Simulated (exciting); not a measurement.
# The Zn K absorption edge of ZnO, electron and core hole interacting

Zincite (ZnO) (space group P6₃mc, No. 186), with a = 3.249 Å and c = 5.206 Å. The absorbing Zn atom has four O at 1.97 Å as nearest neighbours. The Zn K edge comes from the Bethe–Salpeter equation on PBEsol bands in exciting, an all-electron program, with 19 empty bands on 5 × 5 × 3 k-points and a Lorentzian half width of 0.83 eV. The legend names which part of the interaction between the excited electron and the core hole is kept.

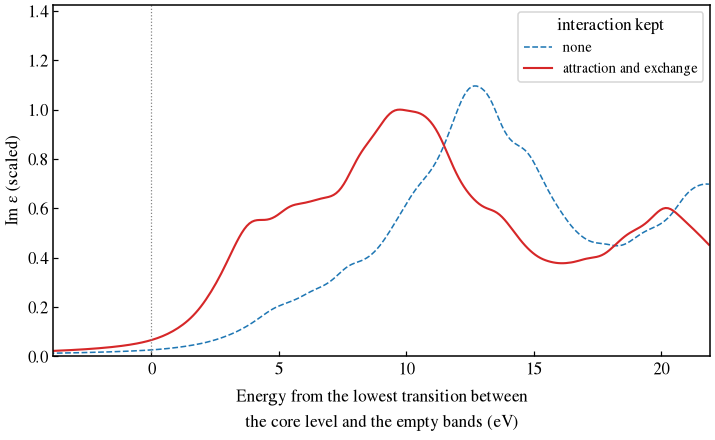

In the range drawn the curve without any interaction is highest at 12.7 eV, the one with the full interaction at 9.8 eV. Of the absorption drawn, the part below 3 eV rises from 2 to 5 %. The first bright line lies 1.5 eV above the plot's zero. On 75 k-points such energies aren't converged. Small wiggles at higher energy come partly from the coarse mesh. Absolute edge energies aren't given, since Kohn–Sham levels miss them by far.

Values given without a source come from calculations.

Wall times in the study that this comes from, which may hold more runs than are used here (exciting, PBEsol, LAPW, ZnO, 4 atoms, k-mesh 5×5×3), on shared hosts:

| run | empty bands | hardware | runs | wall time |
| --- | --- | --- | --- | --- |
| SCF | – | 4 MPI ranks of Arm Neoverse V1 | 2 | 44 s each |
| core-level BSE | 19 | 4 MPI ranks of Arm Neoverse V1 | 1 | 11 min |
| independent-particle core spectrum, from stored matrix elements | 19 | 4 threads of Arm Neoverse V1 | 1 | 1.5 s |

Each time is that of one step. Some steps read the files of earlier runs, which need not all be listed here.
